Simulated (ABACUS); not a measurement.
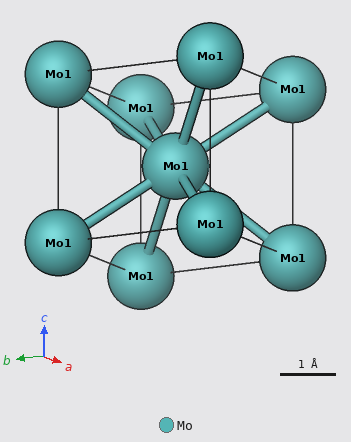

Figure 1. The input geometry (ball-and-stick view of the cell 2 times as large as that of the calculation, set on its symmetry axes, seen at an oblique angle; atoms are numbered from 1 in the order of the input).

## Band-structure run, with input and output: Mo (part 1 of 2)

Mo (Im-3m, 1 atom in the cell), computed with Kohn-Sham DFT of a periodic cell, TASK, SG15 ONCV 1.2 PBE, no spin polarisation (ABACUS 3.10.1).

The structure derives from a Materials Project entry.

The program's output:
```
ABACUS v3.10.1

               Atomic-orbital Based Ab-initio Computation at UStc

 ------------------------------------------------------------------------------------

 READING GENERAL INFORMATION
                           global_out_dir = OUT.Mo/
                           global_in_card = INPUT
                               pseudo_dir = ./
                              orbital_dir =
                                    DSIZE = 4
                                    GSIZE = 1

 READING UNITCELL INFORMATION
                                    ntype = 1
                  lattice constant (Bohr) = 5.98593
              lattice constant (Angstrom) = 3.16762

 READING ATOM TYPE 1
                               atom label = Mo
                      L=0, number of zeta = 1
                      L=1, number of zeta = 1
                      L=2, number of zeta = 1
             number of atom for this type = 1

                        TOTAL ATOM NUMBER = 1
DIRECT COORDINATES
    atom                   x                   y                   z     mag                  vx                  vy                  vz
taud_Mo1            0.0000000000        0.0000000000        0.0000000000  0.0000        0.0000000000        0.0000000000        0.0000000000

                          Volume (Bohr^3) = 107.242
                             Volume (A^3) = 15.8916

 Lattice vectors: (Cartesian coordinate: in unit of a_0)
                 +0.5                +0.5                +0.5
                 -0.5                +0.5                +0.5
                 -0.5                -0.5                +0.5
 Reciprocal vectors: (Cartesian coordinate: in unit of 2 pi/a_0)
                   +1                  -0                  +1
                   -1                  +1                  -0
                   +0                  -1                  +1
 The esolver type has been set to : ksdft_pw

                PAO radial cut off (Bohr) = 10

 Read in pseudopotential file is Mo_ONCV_PBE-1.2.upf
                     pseudopotential type = NC
          exchange-correlation functional = PBE
                 nonlocal core correction = 0
                        valence electrons = 14
                                     lmax = 2
                           number of zeta = 0
                     number of projectors = 6
                           L of projector = 0
                           L of projector = 0
                           L of projector = 1
                           L of projector = 1
                           L of projector = 2
                           L of projector = 2
 XC functional updated to : MGGA_X_TASK+LDA_C_PW
          exchange-correlation functional = MGGA_X_TASK+LDA_C_PW
     initial pseudo atomic orbital number = 0

 SETUP THE ELECTRONS NUMBER
            electron number of element Mo = 14
      total electron number of element Mo = 14
            AUTOSET number of electrons:  = 14
                           occupied bands = 7
                                   NBANDS = 17
                                   NLOCAL = 9

%%%%%%%%%%%%%%%%%%%%%%%%%%%%%%%%%%%%%%%%%%%%%%%%%%%%%%%%%%%%%%%%%%%%%%%%%%%%%%%%%%%%%%%%%%%%%%%%%%%%%%%%%%
 Warning: the number of valence electrons in pseudopotential > 6 for Mo: [Kr] 4d5 5s1
 Pseudopotentials with additional electrons can yield (more) accurate outcomes, but may be less efficient.
 If you're confident that your chosen pseudopotential is appropriate, you can safely ignore this warning.
%%%%%%%%%%%%%%%%%%%%%%%%%%%%%%%%%%%%%%%%%%%%%%%%%%%%%%%%%%%%%%%%%%%%%%%%%%%%%%%%%%%%%%%%%%%%%%%%%%%%%%%%%%

 SETUP THE PLANE WAVE BASIS
 energy cutoff for charge/potential (unit:Ry) = 376
            fft grid for charge/potential = [ 32, 32, 32 ]
                        fft grid division = [ 1, 1, 1 ]
        big fft grid for charge/potential = [ 32, 32, 32 ]
                                     nbxx = 8192
                                     nrxx = 8192

 SETUP PLANE WAVES FOR CHARGE/POTENTIAL
                    number of plane waves = 13115
                         number of sticks = 749

 PARALLEL PW FOR CHARGE/POTENTIAL
     PROC   COLUMNS(POT)             PW
        1            188           3280
        2            187           3278
        3            187           3279
        4            187           3278
 --------------- sum -------------------
        4            749          13115
                            number of |g| = 155
                                  max |g| = 340
                                  min |g| = 2

----------- Double Check Mixing Parameters Begin ------------
mixing_type: broyden
mixing_beta: 0.7
mixing_gg0: 1
mixing_gg0_min: 0.1
mixing_ndim: 8
----------- Double Check Mixing Parameters End ------------

 LATTICE VECTORS: (CARTESIAN COORDINATE: IN UNIT OF A0)
                 +0.5                +0.5                +0.5
                 -0.5                +0.5                +0.5
                 -0.5                -0.5                +0.5
                       right hand lattice = 1
                                   NORM_A = 0.866025
                                   NORM_B = 0.866025
                                   NORM_C = 0.866025
                           ALPHA (DEGREE) = 70.5288
                           BETA  (DEGREE) = 109.471
                           GAMMA (DEGREE) = 70.5288

 The lattice vectors have been changed (STRU_SIMPLE.cif)

(for optimal symmetric configuration:)
                             BRAVAIS TYPE = 2
                     BRAVAIS LATTICE NAME = 02. Cubic I (body-centered)
                                    ibrav = 2
                                    IBRAV = 2
                                  BRAVAIS = BODY CENTERED CUBIC
                       LATTICE CONSTANT A = 1
Original cell was already a primitive cell.
                        ROTATION MATRICES = 48
              PURE POINT GROUP OPERATIONS = 48
                   SPACE GROUP OPERATIONS = 48
                              POINT GROUP = O_h
               POINT GROUP IN SPACE GROUP = O_h

 SETUP K-POINTS
                                    nspin = 1
                   Input type of k points = Monkhorst-Pack(Gamma)
                                   nkstot = 512
                       right hand lattice = 1
(for reciprocal lattice: )
                             BRAVAIS TYPE = 3
                     BRAVAIS LATTICE NAME = 03. Cubic F (face-centered)
                                    ibrav = 3
                       right hand lattice = 1
(for k-lattice: )
                             BRAVAIS TYPE = 3
                     BRAVAIS LATTICE NAME = 03. Cubic F (face-centered)
                                    ibrav = 3
                       right hand lattice = 1
                        ROTATION MATRICES = 48
                               nkstot_ibz = 29
K-POINTS REDUCTION ACCORDING TO SYMMETRY
     IBZ    DIRECT_X    DIRECT_Y    DIRECT_Z  WEIGHT  ibz2bz
       1  0.00000000  0.00000000  0.00000000  0.0020       0
       2  0.12500000  0.12500000  0.00000000  0.0234       1
       3  0.25000000  0.25000000  0.00000000  0.0234       2
       4  0.37500000  0.37500000  0.00000000  0.0234       3
       5  0.50000000  0.50000000  0.00000000  0.0117       4
       6  0.12500000  0.25000000  0.12500000  0.0469      10
       7  0.25000000  0.37500000  0.12500000  0.0938      11
       8  0.37500000  0.50000000  0.12500000  0.0938      12
       9  0.25000000  0.50000000  0.25000000  0.0469      20
      10  0.37500000 -0.25000000  0.37500000  0.0469      21
      11  0.12500000  0.12500000  0.12500000  0.0117      73
      12  0.25000000  0.25000000  0.12500000  0.0469      74
      13  0.37500000  0.37500000  0.12500000  0.0469      75
      14  0.50000000  0.50000000  0.12500000  0.0234      76
      15  0.25000000  0.37500000  0.25000000  0.0469      83
      16  0.37500000  0.50000000  0.25000000  0.0938      84
      17  0.12500000  0.37500000  0.12500000  0.0156      89
      18  0.37500000 -0.37500000  0.37500000  0.0156      93
      19  0.25000000  0.50000000  0.12500000  0.0469      97
      20  0.37500000 -0.12500000  0.37500000  0.0234     105
      21  0.37500000 -0.25000000  0.25000000  0.0469     106
      22  0.25000000  0.25000000  0.25000000  0.0117     146
      23  0.37500000  0.37500000  0.25000000  0.0469     147
      24  0.50000000  0.50000000  0.25000000  0.0234     148
      25  0.37500000  0.50000000  0.37500000  0.0469     156
      26  0.25000000 -0.25000000  0.25000000  0.0039     178
      27  0.37500000  0.37500000  0.37500000  0.0117     219
      28  0.50000000  0.50000000  0.37500000  0.0234     220
      29  0.50000000  0.50000000  0.50000000  0.0020     292

                               nkstot now = 29
[... K-POINTS DIRECT COORDINATES: 29 rows ...]

           k-point number in this process = 29
       minimum distributed K point number = 29
[... stars of the k points ...]

[... K-POINTS CARTESIAN COORDINATES: 29 rows ...]

[... K-POINTS DIRECT COORDINATES: 29 rows ...]

 SETUP PLANE WAVES FOR WAVE FUNCTIONS
     energy cutoff for wavefunc (unit:Ry) = 94
              fft grid for wave functions = [ 32, 32, 32 ]
                    number of plane waves = 2491
                         number of sticks = 249

 PARALLEL PW FOR WAVE FUNCTIONS
     PROC   COLUMNS(POT)             PW
        1             63            624
        2             62            622
        3             62            622
        4             62            623
 --------------- sum -------------------
        4            249           2491

 SETUP NONLOCAL PSEUDOPOTENTIALS IN PLANE WAVE BASIS
 Mo non-local projectors:
 projector 1 L=0
 projector 2 L=0
 projector 3 L=1
 projector 4 L=1
 projector 5 L=2
 projector 6 L=2
      TOTAL NUMBER OF NONLOCAL PROJECTORS = 18

 Init Non-Local PseudoPotential table :
 Init Non-Local-Pseudopotential done.

                                     npwx = 412

 -------------------------------------------
 SELF-CONSISTENT
 -------------------------------------------
                                 init_chg = atomic

 PW ALGORITHM --------------- ION=   1  ELEC=   1--------------------------------
 Notice: Threshold on eigenvalues was too large.
 hsover_error=0.14 > DRHO=0.113423
 Origin diag ethr = 0.01
 New diag ethr = 0.000810167

 Density error is 0.107323045459
                          Error Threshold = 0.000810167279916
----------------------------------------------------------
     Energy           Rydberg                 eV
----------------------------------------------------------
 E_KohnSham     -135.3218118813      -1841.1477052691
 E_Harris       -137.0880310140      -1865.1783493911
 E_Fermi        1.8977272646         25.8199040491
----------------------------------------------------------

 PW ALGORITHM --------------- ION=   1  ELEC=   2--------------------------------

 Density error is 0.00108409258322
                          Error Threshold = 0.000766593181853
----------------------------------------------------------
     Energy           Rydberg                 eV
----------------------------------------------------------
 E_KohnSham     -135.5099216014      -1843.7070693122
 E_Harris       -135.1981523963      -1839.4652316618
 E_Fermi        1.8575915109         25.2738291046
----------------------------------------------------------

 PW ALGORITHM --------------- ION=   1  ELEC=   3--------------------------------

 Density error is 0.000490801589142
                          Error Threshold = 7.74351845157e-06
----------------------------------------------------------
     Energy           Rydberg                 eV
----------------------------------------------------------
 E_KohnSham     -135.5912051311      -1844.8129884703
 E_Harris       -135.5862301479      -1844.7453003510
 E_Fermi        1.8404706539         25.0408878942
----------------------------------------------------------

 PW ALGORITHM --------------- ION=   1  ELEC=   4--------------------------------

 Density error is 9.66561442769e-05
                          Error Threshold = 3.50572563673e-06
----------------------------------------------------------
     Energy           Rydberg                 eV
```

Command: `OMP_NUM_THREADS=1 mpirun -np 4 abacus > log`.
